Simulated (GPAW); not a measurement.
Two runs for the N K edge of atom 2 in TaN (Fm-3m). Run A: GPAW, PBE, excited-electron core hole (neutral cell), 16-atom cell with 6.2 Å between holes, 6×6×6 k points, dipole transitions, Gaussian full width 0.9 eV up to 4 eV, rising linearly to 3.5 eV at 25 eV, without spin-orbit coupling. Run B differs in one choice.

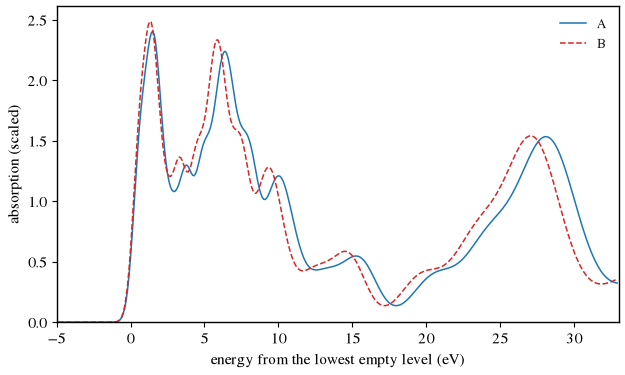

Energy from the lowest empty level; intensity scaled to a mean of 1 over the first 20 eV.

What was changed?
a) the k mesh of the field
b) the plane-wave cutoff
c) the volume of the cell
d) the size of the supercell

(c): run B changes the volume scale from 1 to 1.06. Against the first run the r.m.s. difference is 16 %. The highest intensity below 16 eV goes from 1.5 eV (2.41) to 1.3 eV (2.49). Other settings could leave a like mark; this is the one that was changed.

Run times and hardware (GPAW, PBE, TaN, cutoff 500 eV), all on 2 MPI ranks of Arm Neoverse V2, shared host:

| run | atoms | k-mesh | spectrum's k-mesh | empty bands | core hole | wall time |
| --- | --- | --- | --- | --- | --- | --- |
| SCF | 2 | 10×10×10 | – | – | – | 4.8 s |
| core-level spectrum | 16 | 5×5×5 | 6×6×6 | 141 | XCH | 4.5 min |
| core-level spectrum | 16 | 5×5×5 | 6×6×6 | 147 | XCH | 6.3 min |

[Hosts, paths, dates, database ids (printed as entryN), source tags and the programs' standing remarks are cut or masked in the printed files.]

[Lists of maxima count a maximum above −3 eV only where it reaches 4 % of the highest in the window and stands out from its surroundings by 2 % of it (1.5 % where it reaches 55 %); shoulders and weaker maxima are passed over, and of the rest the first, up to two pre-edge ones and the few strongest are named.]
